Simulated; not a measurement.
# SrO: what the fields show

```
CELL_PARAMETERS angstrom
5.13260 0.00000 0.00000
0.00000 5.13260 0.00000
0.00000 0.00000 5.13260
ATOMIC_POSITIONS crystal
Sr 0.50000 0.00000 0.00000
Sr 0.00000 0.50000 0.00000
Sr 0.00000 0.00000 0.50000
Sr 0.50000 0.50000 0.50000
O 0.00000 0.00000 0.00000
O 0.50000 0.50000 0.00000
O 0.50000 0.00000 0.50000
O 0.00000 0.50000 0.50000
```

Space group Fm-3m; computed pressure about −2 GPa in this cell.

Computed with Kohn-Sham DFT of a periodic cell, CAM-B3LYP with D3(BJ), JTH PAW.

In a PAW calculation such maps are meaningful between the atoms, not at the nuclei.

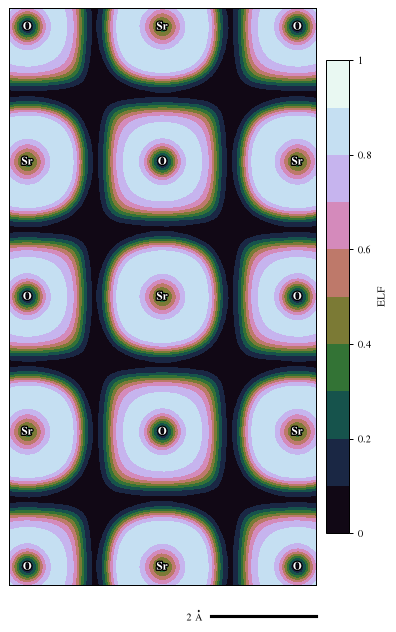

Figure 1. Electron localisation function on the (100) plane of the conventional cell.

### Read the bonding off the picture.

Atoms in the plane: Sr and O.
Sr–O (2.57 Å): the ELF is about 0.10 at the midpoint (a closed-shell, largely ionic contact).
The features right at Sr lie inside the PAW spheres, where the map follows smoothed inner orbitals and isn't to be read closely.

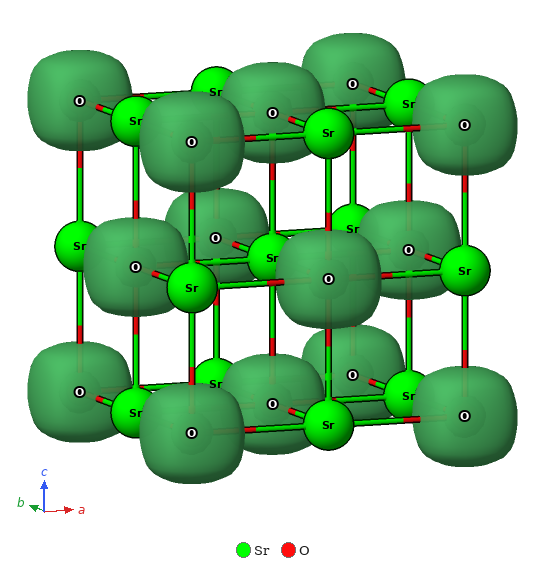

Figure 2. Isosurface of the ELF at 0.7 (green), seen slightly off an axis. Only the valence region is drawn (cores and ρ < 0.01 e/Å³ removed). Sticks mark near contacts.

### What do the ELF domains correspond to?

At this value the surface marks out four regions wrapped around O (the valence shell of each), counted in one cell of 8 atoms. Regions shared between cells count once.

### Does the calculation give a band gap?

It is gapped, with a Kohn–Sham gap of 8.2 eV on the k-point mesh (the band edges may lie off the mesh, which would make the gap smaller).

Run time: the run behind this (2 atoms in its input) took 2.2 min on one thread of Arm Neoverse V1, with a peak memory of 1.9 GiB. Launch command: `dft run input.yaml --threads 1 --pin off --max-ram 2560MiB --backend cpu --events-out ev --progress --plain --runs-dir out`. The host was shared with other jobs. The program was a development build.
